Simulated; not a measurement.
**C₁₀H₁₈: single points with varied inputs**

Aim: run C₁₀H₁₈ under a spread of inputs, and see what each costs and gives.

The runs use an electronic-structure code, Gaussian basis; the settings change from run to run.

## (1) The geometry

The geometry comes from an earlier relaxation with PBE0-D4 in a triple-zeta def2 set; it is a stationary point, not always the lowest conformer.

SMILES `CC1=CCC(C(C)C)CC1`, 28 atoms, charge 0, spin multiplicity 1.

Atoms are counted from 1 here; the program's logs count them from 0.

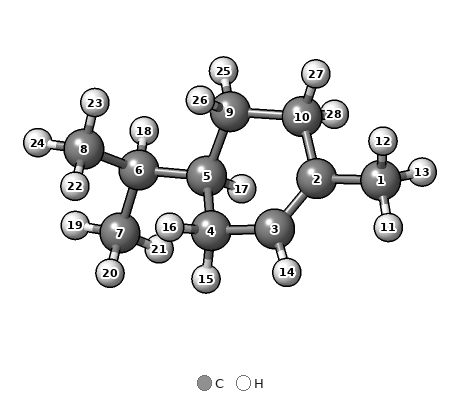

The geometry (carbon grey, hydrogen white); atoms are numbered from 1 in the order of the file.

## (2) PBEsol/x2c-TZVPPall

This run has multiplicity 3, coordinates scaled by 1.25, density fitting with cc-pVTZ-jkfit, a grid of angular degree 23, relativity set to none.

Contents of in.yaml:

```yaml
crystal:
  periodic: [false, false, false]
  atoms:
    - {symbol: C, position_ang: [-0.200229, -3.071903, -3.607364]}
    - {symbol: C, position_ang: [-0.109093, -1.873944, -2.178182]}
    - {symbol: C, position_ang: [-1.249707, -1.841731, -0.966668]}
    - {symbol: C, position_ang: [-1.250990, -0.630767, 0.459341]}
    - {symbol: C, position_ang: [-0.055993, 0.827281, 0.176255]}
    - {symbol: C, position_ang: [0.165879, 1.974282, 1.698173]}
    - {symbol: C, position_ang: [-1.479039, 2.774658, 2.224042]}
    - {symbol: C, position_ang: [1.001340, 1.130929, 3.187184]}
    - {symbol: C, position_ang: [1.594358, 0.159851, -0.496962]}
    - {symbol: C, position_ang: [1.348747, -0.692735, -2.176260]}
    - {symbol: H, position_ang: [-1.312609, -3.858231, -3.537532]}
    - {symbol: H, position_ang: [0.901113, -3.885222, -3.638081]}
    - {symbol: H, position_ang: [-0.223449, -2.404163, -4.803219]}
    - {symbol: H, position_ang: [-2.268722, -2.741435, -1.005358]}
    - {symbol: H, position_ang: [-2.525406, -0.167070, 0.645744]}
    - {symbol: H, position_ang: [-0.929333, -1.293207, 1.618310]}
    - {symbol: H, position_ang: [-0.605551, 1.604440, -0.815740]}
    - {symbol: H, position_ang: [0.999149, 2.984058, 1.283901]}
    - {symbol: H, position_ang: [-1.273867, 3.724572, 3.184382]}
    - {symbol: H, position_ang: [-2.339811, 1.849574, 2.745434]}
    - {symbol: H, position_ang: [-2.102165, 3.375536, 1.165972]}
    - {symbol: H, position_ang: [0.230641, 0.120432, 3.690502]}
    - {symbol: H, position_ang: [2.220447, 0.608453, 2.865569]}
    - {symbol: H, position_ang: [1.193531, 2.032117, 4.195990]}
    - {symbol: H, position_ang: [2.507381, 1.173790, -0.607988]}
    - {symbol: H, position_ang: [2.114873, -0.746350, 0.388221]}
    - {symbol: H, position_ang: [2.481857, -1.377548, -2.531247]}
    - {symbol: H, position_ang: [1.166634, 0.244333, -3.164419]}
basis:
  gaussian: {orbitals: x2c-TZVPPall, fitting: {mean_field: cc-pVTZ-jkfit}, final_grid: {core_spheres: 8, valence_spheres: 7, degree: 23}}
magnetization: {spin_polarized: true, initial_magnetization: 2}
hamiltonian: {xc: {name: PBEsol}, pseudopotentials: {relativity: none}}
```

Launch:

```sh
> dft run in.yaml --threads 4 --pin off --events-out ev --progress --plain --max-ram 66560MiB --backend cuda --devices 0, --max-vram 37GiB
```

Log:

```text
Functional definition: PBEsol
  name "PBEsol"
  cite "Perdew et al., Phys. Rev. Lett. 100, 136406 (2008) doi:10.1103/PhysRevLett.100.136406"
  cite "Perdew, Burke & Ernzerhof, Phys. Rev. Lett. 77, 3865 (1996) doi:10.1103/PhysRevLett.77.3865"
  parent pbesol
  exchange = pbesol_x
  correlation = pbesol_c
1330 factors; integrals over basis functions are off by at most 7.4e-1 eV
mean field evaluation 1: about -10560.1643 eV, gradient 5.6e1 eV
mean field evaluation 2: about -10492.5918 eV, gradient 1.1e2 eV
mean field evaluation 4: about -10577.7124 eV, gradient 1.2e1 eV
mean field evaluation 8: about -10578.5378 eV, gradient 2.3e-1 eV
mean field evaluation 16: about -10578.5393 eV, gradient 1.7e-3 eV
mean field evaluation 32: about -10578.2476 eV, gradient 6.3e0 eV
mean field -10578.53928775 eV, -388.7541484335 hartree, gradient 2.5e-5 eV, S^2 2.016066; 2 other end points of the search recorded, 0 dependent functions left out
reference -10578.53933531 eV, -388.7541501812 hartree; 40, 38 occupied and 522, 524 virtual orbitals, 1330 factors
WARN: the results are in doubt because the basis set is contracted for relativity, which is off
Total energy: -10578.53933531 eV, -388.7541501812 hartree
In doubt: the basis set is contracted for relativity, which is off
```

It took 15 s on 1 × H100 (card shared with other runs) with 4 threads of AMD EPYC 7R13, shared host.

⟨S²⟩ 2.016. The log holds a warning on this run.

## (3) rPW86-PBE/def2-mTZVPP

Contents of in.yaml:

```yaml
crystal:
  periodic: [false, false, false]
  atoms:
    - {symbol: C, position_ang: [-0.160183, -2.457522, -2.885891]}
    - {symbol: C, position_ang: [-0.087274, -1.499155, -1.742546]}
    - {symbol: C, position_ang: [-0.999766, -1.473385, -0.773334]}
    - {symbol: C, position_ang: [-1.000792, -0.504614, 0.367472]}
    - {symbol: C, position_ang: [-0.044794, 0.661825, 0.141004]}
    - {symbol: C, position_ang: [0.132703, 1.579426, 1.358539]}
    - {symbol: C, position_ang: [-1.183231, 2.219727, 1.779234]}
    - {symbol: C, position_ang: [0.801072, 0.904743, 2.549748]}
    - {symbol: C, position_ang: [1.275486, 0.127881, -0.397569]}
    - {symbol: C, position_ang: [1.078998, -0.554188, -1.741008]}
    - {symbol: H, position_ang: [-1.050087, -3.086585, -2.830026]}
    - {symbol: H, position_ang: [0.720890, -3.108178, -2.910465]}
    - {symbol: H, position_ang: [-0.178759, -1.923331, -3.842575]}
    - {symbol: H, position_ang: [-1.814977, -2.193148, -0.804287]}
    - {symbol: H, position_ang: [-2.020324, -0.133656, 0.516595]}
    - {symbol: H, position_ang: [-0.743466, -1.034566, 1.294648]}
    - {symbol: H, position_ang: [-0.484441, 1.283552, -0.652592]}
    - {symbol: H, position_ang: [0.799320, 2.387246, 1.027121]}
    - {symbol: H, position_ang: [-1.019094, 2.979658, 2.547506]}
    - {symbol: H, position_ang: [-1.871849, 1.479659, 2.196347]}
    - {symbol: H, position_ang: [-1.681732, 2.700429, 0.932777]}
    - {symbol: H, position_ang: [0.184513, 0.096346, 2.952401]}
    - {symbol: H, position_ang: [1.776358, 0.486762, 2.292455]}
    - {symbol: H, position_ang: [0.954825, 1.625694, 3.356792]}
    - {symbol: H, position_ang: [2.005905, 0.939032, -0.486391]}
    - {symbol: H, position_ang: [1.691898, -0.597080, 0.310577]}
    - {symbol: H, position_ang: [1.985486, -1.102039, -2.024997]}
    - {symbol: H, position_ang: [0.933307, 0.195467, -2.531535]}
basis:
  gaussian: {orbitals: def2-mTZVPP}
hamiltonian: {xc: {name: rPW86-PBE}}
```

The command is unchanged.

Log:

```text
Functional definition: rPW86-PBE
  name "rPW86-PBE"
  cite "Murray, Lee & Langreth, J. Chem. Theory Comput. 5, 2754 (2009) doi:10.1021/ct900365q"
  cite "Perdew, Burke & Ernzerhof, Phys. Rev. Lett. 77, 3865 (1996) doi:10.1103/PhysRevLett.77.3865"
  parent pbe
  exchange = rpw86_x
  correlation = pbe_c
2884 factors; their error is unknown
mean field evaluation 1: about -10657.1569 eV, gradient 1.2e2 eV
mean field evaluation 2: about -10584.8549 eV, gradient 2.0e2 eV
mean field evaluation 4: about -10691.5677 eV, gradient 1.8e1 eV
mean field evaluation 8: about -10692.2997 eV, gradient 3.8e-1 eV
mean field evaluation 16: about -10692.2237 eV, gradient 3.1e-3 eV
mean field -10692.22370081 eV, -392.9319735552 hartree, gradient 5.0e-5 eV, S^2 0.000000; 0 other end points of the search recorded, 0 dependent functions left out
reference -10692.22384144 eV, -392.9319787231 hartree; 39, 39 occupied and 241, 241 virtual orbitals, 2884 factors
Total energy: -10692.22384144 eV, -392.9319787231 hartree
```

Wall time 11 s (1 × H100 (card shared with other runs) with 4 threads of AMD EPYC 7R13, shared host).

## (4) revPBE0/def2-TZVPP

This run has coordinates scaled by 1.25, relativity set to scalar.

Contents of in.yaml:

```yaml
crystal:
  periodic: [false, false, false]
  atoms:
    - {symbol: C, position_ang: [-0.200229, -3.071903, -3.607364]}
    - {symbol: C, position_ang: [-0.109093, -1.873944, -2.178182]}
    - {symbol: C, position_ang: [-1.249707, -1.841731, -0.966668]}
    - {symbol: C, position_ang: [-1.250990, -0.630767, 0.459341]}
    - {symbol: C, position_ang: [-0.055993, 0.827281, 0.176255]}
    - {symbol: C, position_ang: [0.165879, 1.974282, 1.698173]}
    - {symbol: C, position_ang: [-1.479039, 2.774658, 2.224042]}
    - {symbol: C, position_ang: [1.001340, 1.130929, 3.187184]}
    - {symbol: C, position_ang: [1.594358, 0.159851, -0.496962]}
    - {symbol: C, position_ang: [1.348747, -0.692735, -2.176260]}
    - {symbol: H, position_ang: [-1.312609, -3.858231, -3.537532]}
    - {symbol: H, position_ang: [0.901113, -3.885222, -3.638081]}
    - {symbol: H, position_ang: [-0.223449, -2.404163, -4.803219]}
    - {symbol: H, position_ang: [-2.268722, -2.741435, -1.005358]}
    - {symbol: H, position_ang: [-2.525406, -0.167070, 0.645744]}
    - {symbol: H, position_ang: [-0.929333, -1.293207, 1.618310]}
    - {symbol: H, position_ang: [-0.605551, 1.604440, -0.815740]}
    - {symbol: H, position_ang: [0.999149, 2.984058, 1.283901]}
    - {symbol: H, position_ang: [-1.273867, 3.724572, 3.184382]}
    - {symbol: H, position_ang: [-2.339811, 1.849574, 2.745434]}
    - {symbol: H, position_ang: [-2.102165, 3.375536, 1.165972]}
    - {symbol: H, position_ang: [0.230641, 0.120432, 3.690502]}
    - {symbol: H, position_ang: [2.220447, 0.608453, 2.865569]}
    - {symbol: H, position_ang: [1.193531, 2.032117, 4.195990]}
    - {symbol: H, position_ang: [2.507381, 1.173790, -0.607988]}
    - {symbol: H, position_ang: [2.114873, -0.746350, 0.388221]}
    - {symbol: H, position_ang: [2.481857, -1.377548, -2.531247]}
    - {symbol: H, position_ang: [1.166634, 0.244333, -3.164419]}
basis:
  gaussian: {orbitals: def2-TZVPP}
hamiltonian: {xc: {name: revPBE0}, pseudopotentials: {relativity: scalar}}
output: {forces: true}
```

Launched as before.

Log (excerpt; [...] marks lines left out):

```text
Functional definition: revPBE0
  name "revPBE0"
  cite "Zhang & Yang, Phys. Rev. Lett. 80, 890 (1998) doi:10.1103/PhysRevLett.80.890"
  cite "Adamo & Barone, J. Chem. Phys. 110, 6158 (1999) doi:10.1063/1.478522"
  cite "Perdew, Burke & Ernzerhof, Phys. Rev. Lett. 77, 3865 (1996) doi:10.1103/PhysRevLett.77.3865"
[...]
2862 factors; their error is unknown
[...]
mean field -10640.14932668 eV, -391.0182756031 hartree, gradient 5.2e-5 eV, S^2 0.000000; 0 other end points of the search recorded, 0 dependent functions left out
[...]
reference -10640.14940361 eV, -391.0182784303 hartree; 39, 39 occupied and 523, 523 virtual orbitals, 2862 factors
Total energy: -10640.14940361 eV, -391.0182784303 hartree
Relativity: scalar
Atom 0 at    -0.200229    -3.071903    -3.607364 Å, force     0.052723    -0.377056    -0.527601 eV/Å
[...]
Atom 18 at    -1.273867     3.724572     3.184382 Å, force    -0.529367    -3.206337    -3.236979 eV/Å
Atom 19 at    -2.339811     1.849574     2.745434 Å, force     2.981274     3.025909    -1.783272 eV/Å
Atom 20 at    -2.102165     3.375536     1.165972 Å, force     2.205416    -2.057898     3.468190 eV/Å
Atom 21 at     0.230641     0.120432     3.690502 Å, force     2.517151     3.417782    -1.789180 eV/Å
Atom 22 at     2.220447     0.608453     2.865569 Å, force    -4.134916     1.808163     0.922793 eV/Å
Atom 23 at     1.193531     2.032117     4.195990 Å, force    -0.701303    -2.909599    -3.464899 eV/Å
Atom 24 at     2.507381     1.173790    -0.607988 Å, force    -3.123095    -3.313148     0.230217 eV/Å
Atom 25 at     2.114873    -0.746350     0.388221 Å, force    -1.849754     2.964924    -3.005201 eV/Å
Atom 26 at     2.481857    -1.377548    -2.531247 Å, force    -3.785805     2.171198     1.329932 eV/Å
Atom 27 at     1.166634     0.244333    -3.164419 Å, force     0.460901    -3.062768     3.349949 eV/Å
Dipole moment:     0.051240     0.068132     0.006895 e Å
```

Run time: 14 s. Hardware: 1 × H100 (card shared with other runs) with 4 threads of AMD EPYC 7R13, shared host.

Largest force 4.678 eV/Å, dipole 0.41 D.

## (5) wPBEh/x2c-TZVPPall

Contents of in.yaml:

```yaml
crystal:
  periodic: [false, false, false]
  atoms:
    - {symbol: C, position_ang: [-0.160183, -2.457522, -2.885891]}
    - {symbol: C, position_ang: [-0.087274, -1.499155, -1.742546]}
    - {symbol: C, position_ang: [-0.999766, -1.473385, -0.773334]}
    - {symbol: C, position_ang: [-1.000792, -0.504614, 0.367472]}
    - {symbol: C, position_ang: [-0.044794, 0.661825, 0.141004]}
    - {symbol: C, position_ang: [0.132703, 1.579426, 1.358539]}
    - {symbol: C, position_ang: [-1.183231, 2.219727, 1.779234]}
    - {symbol: C, position_ang: [0.801072, 0.904743, 2.549748]}
    - {symbol: C, position_ang: [1.275486, 0.127881, -0.397569]}
    - {symbol: C, position_ang: [1.078998, -0.554188, -1.741008]}
    - {symbol: H, position_ang: [-1.050087, -3.086585, -2.830026]}
    - {symbol: H, position_ang: [0.720890, -3.108178, -2.910465]}
    - {symbol: H, position_ang: [-0.178759, -1.923331, -3.842575]}
    - {symbol: H, position_ang: [-1.814977, -2.193148, -0.804287]}
    - {symbol: H, position_ang: [-2.020324, -0.133656, 0.516595]}
    - {symbol: H, position_ang: [-0.743466, -1.034566, 1.294648]}
    - {symbol: H, position_ang: [-0.484441, 1.283552, -0.652592]}
    - {symbol: H, position_ang: [0.799320, 2.387246, 1.027121]}
    - {symbol: H, position_ang: [-1.019094, 2.979658, 2.547506]}
    - {symbol: H, position_ang: [-1.871849, 1.479659, 2.196347]}
    - {symbol: H, position_ang: [-1.681732, 2.700429, 0.932777]}
    - {symbol: H, position_ang: [0.184513, 0.096346, 2.952401]}
    - {symbol: H, position_ang: [1.776358, 0.486762, 2.292455]}
    - {symbol: H, position_ang: [0.954825, 1.625694, 3.356792]}
    - {symbol: H, position_ang: [2.005905, 0.939032, -0.486391]}
    - {symbol: H, position_ang: [1.691898, -0.597080, 0.310577]}
    - {symbol: H, position_ang: [1.985486, -1.102039, -2.024997]}
    - {symbol: H, position_ang: [0.933307, 0.195467, -2.531535]}
basis:
  gaussian: {orbitals: x2c-TZVPPall}
hamiltonian: {xc: {name: wPBEh}}
output: {forces: true}
```

Same command.

Log (excerpt; [...] marks lines left out):

```text
Functional definition: wPBEh
  name "wPBEh"
  cite "Heyd, Scuseria & Ernzerhof, J. Chem. Phys. 118, 8207 (2003) doi:10.1063/1.1564060"
  cite "Krukau, Vydrov, Izmaylov & Scuseria, J. Chem. Phys. 125, 224106 (2006) doi:10.1063/1.2404663"
  cite "Heyd & Scuseria, J. Chem. Phys. 120, 7274 (2004) doi:10.1063/1.1668634"
  cite "Ernzerhof & Perdew, J. Chem. Phys. 109, 3313 (1998) doi:10.1063/1.476928"
  cite "Perdew, Burke & Ernzerhof, Phys. Rev. Lett. 77, 3865 (1996) doi:10.1103/PhysRevLett.77.3865"
  parent pbe
[...]
2862 factors; their error is unknown
177 factors; integrals over basis functions are off by at most 2.3e-7 eV
[...]
mean field -10659.96980912 eV, -391.7466648982 hartree, gradient 4.2e-5 eV, S^2 0.000000; 0 other end points of the search recorded, 0 dependent functions left out
[...]
Atom 18 at    -1.019094     2.979658     2.547506 Å, force    -0.008825    -0.020907    -0.022119 eV/Å
Atom 19 at    -1.871849     1.479659     2.196347 Å, force     0.016830     0.025866    -0.010052 eV/Å
Atom 20 at    -1.681732     2.700429     0.932777 Å, force     0.010722    -0.010250     0.029853 eV/Å
Atom 21 at     0.184513     0.096346     2.952401 Å, force     0.020232     0.023144    -0.006500 eV/Å
Atom 22 at     1.776358     0.486762     2.292455 Å, force    -0.026283     0.012543     0.014924 eV/Å
Atom 23 at     0.954825     1.625694     3.356792 Å, force    -0.002801    -0.023274    -0.019314 eV/Å
Atom 24 at     2.005905     0.939032    -0.486391 Å, force    -0.016188    -0.024565     0.002394 eV/Å
Atom 25 at     1.691898    -0.597080     0.310577 Å, force    -0.007270     0.021406    -0.019370 eV/Å
Atom 26 at     1.985486    -1.102039    -2.024997 Å, force    -0.024461     0.017180     0.002751 eV/Å
Atom 27 at     0.933307     0.195467    -2.531535 Å, force     0.009290    -0.021992     0.019098 eV/Å
Dipole moment:     0.050797     0.047556    -0.022077 e Å
```

Wall time 12 s (1 × H100 (card shared with other runs) with 4 threads of AMD EPYC 7R13, shared host).

Largest force 0.055 eV/Å, dipole 0.35 D.

## (6) wPBEh/cc-pVTZ-DK

Set apart from the defaults: density fitting with def2-universal-jkfit.

Changes to in.yaml since step 5:

```diff
@@ -32,3 +32,3 @@
 basis:
-  gaussian: {orbitals: x2c-TZVPPall}
+  gaussian: {orbitals: cc-pVTZ-DK, fitting: {mean_field: def2-universal-jkfit}}
 hamiltonian: {xc: {name: wPBEh}}
```

Same command.

Log (excerpt; [...] marks lines left out):

```text
Functional definition: wPBEh
  name "wPBEh"
  cite "Heyd, Scuseria & Ernzerhof, J. Chem. Phys. 118, 8207 (2003) doi:10.1063/1.1564060"
  cite "Krukau, Vydrov, Izmaylov & Scuseria, J. Chem. Phys. 125, 224106 (2006) doi:10.1063/1.2404663"
  cite "Heyd & Scuseria, J. Chem. Phys. 120, 7274 (2004) doi:10.1063/1.1668634"
  cite "Ernzerhof & Perdew, J. Chem. Phys. 109, 3313 (1998) doi:10.1063/1.476928"
  cite "Perdew, Burke & Ernzerhof, Phys. Rev. Lett. 77, 3865 (1996) doi:10.1103/PhysRevLett.77.3865"
  parent pbe
[...]
1074 factors; integrals over basis functions are off by at most 9.2e-1 eV
1074 factors; integrals over basis functions are off by at most 1.8e-7 eV
[...]
mean field -10659.66636145 eV, -391.7355134019 hartree, gradient 2.6e-5 eV, S^2 0.000000; 0 other end points of the search recorded, 0 dependent functions left out
[...]
Atom 18 at    -1.019094     2.979658     2.547506 Å, force    -0.009787    -0.023159    -0.024733 eV/Å
Atom 19 at    -1.871849     1.479659     2.196347 Å, force     0.018324     0.029304    -0.011435 eV/Å
Atom 20 at    -1.681732     2.700429     0.932777 Å, force     0.012207    -0.011329     0.032539 eV/Å
Atom 21 at     0.184513     0.096346     2.952401 Å, force     0.022569     0.025256    -0.007331 eV/Å
Atom 22 at     1.776358     0.486762     2.292455 Å, force    -0.029462     0.013834     0.016555 eV/Å
Atom 23 at     0.954825     1.625694     3.356792 Å, force    -0.003191    -0.025813    -0.021692 eV/Å
Atom 24 at     2.005905     0.939032    -0.486391 Å, force    -0.019380    -0.028181     0.002194 eV/Å
Atom 25 at     1.691898    -0.597080     0.310577 Å, force    -0.008313     0.024922    -0.023698 eV/Å
Atom 26 at     1.985486    -1.102039    -2.024997 Å, force    -0.027805     0.019816     0.004273 eV/Å
Atom 27 at     0.933307     0.195467    -2.531535 Å, force     0.010867    -0.024109     0.021834 eV/Å
Dipole moment:     0.049018     0.044958    -0.022848 e Å
```

It took 14 s on 1 × H100 (card shared with other runs) with 4 threads of AMD EPYC 7R13, shared host.

Largest force 0.064 eV/Å, dipole 0.34 D.

## (7) LC-wPBE/STO-3G

Set apart from the defaults: charge -1, multiplicity 2, the search for lower states set to full.

Changes to in.yaml since step 6:

```diff
@@ -32,4 +32,7 @@
 basis:
-  gaussian: {orbitals: cc-pVTZ-DK, fitting: {mean_field: def2-universal-jkfit}}
-hamiltonian: {xc: {name: wPBEh}}
+  gaussian: {orbitals: STO-3G}
+total_charge: -1
+magnetization: {spin_polarized: true, initial_magnetization: 1}
+hamiltonian: {xc: {name: LC-wPBE}}
+scf: {lower_state_search: full}
 output: {forces: true}
```

Launch:

```sh
> dft run in.yaml --threads 4 --pin off --events-out ev --progress --plain --max-ram 66560MiB --backend cpu
```

Log (excerpt; [...] marks lines left out):

```text
Functional definition: LC-wPBE
  name "LC-wPBE"
  cite "Vydrov & Scuseria, J. Chem. Phys. 125, 234109 (2006) doi:10.1063/1.2409292"
  cite "Heyd & Scuseria, J. Chem. Phys. 120, 7274 (2004) doi:10.1063/1.1668634"
  cite "Ernzerhof & Perdew, J. Chem. Phys. 109, 3313 (1998) doi:10.1063/1.476928"
  cite "Perdew, Burke & Ernzerhof, Phys. Rev. Lett. 77, 3865 (1996) doi:10.1103/PhysRevLett.77.3865"
  parent pbe
[...]
980 factors; integrals over basis functions are off by at most 3.9e-5 eV
472 factors; integrals over basis functions are off by at most 2.2e-6 eV
[...]
mean field -10525.09881928 eV, -386.7902474404 hartree, gradient 2.2e-5 eV, S^2 0.751945; 6 other end points of the search recorded, 0 dependent functions left out
[...]
reference -10525.09881929 eV, -386.7902474406 hartree; 40, 39 occupied and 28, 29 virtual orbitals, 980 factors
[...]
Atom 18 at    -1.019094     2.979658     2.547506 Å, force     0.057317     0.138469     0.113208 eV/Å
Atom 19 at    -1.871849     1.479659     2.196347 Å, force     0.001405    -0.111653    -0.041410 eV/Å
Atom 20 at    -1.681732     2.700429     0.932777 Å, force     0.015360    -0.008162    -0.116056 eV/Å
Atom 21 at     0.184513     0.096346     2.952401 Å, force    -0.073997    -0.073114    -0.096337 eV/Å
Atom 22 at     1.776358     0.486762     2.292455 Å, force     0.060152    -0.030685    -0.151047 eV/Å
Atom 23 at     0.954825     1.625694     3.356792 Å, force     0.029538     0.146966     0.117435 eV/Å
Atom 24 at     2.005905     0.939032    -0.486391 Å, force     0.159835     0.251183     0.053337 eV/Å
Atom 25 at     1.691898    -0.597080     0.310577 Å, force    -0.027892    -0.072781     0.075660 eV/Å
Atom 26 at     1.985486    -1.102039    -2.024997 Å, force     0.691495     0.101698    -0.041428 eV/Å
Atom 27 at     0.933307     0.195467    -2.531535 Å, force     0.429499     0.817540    -0.219725 eV/Å
Dipole moment:     0.324257     1.162069     1.054364 e Å
```

Wall time 14 s (4 threads of AMD EPYC 7R13, shared host).

Largest force 6.039 eV/Å, ⟨S²⟩ 0.752.

(Continued in part 2 of 2.)
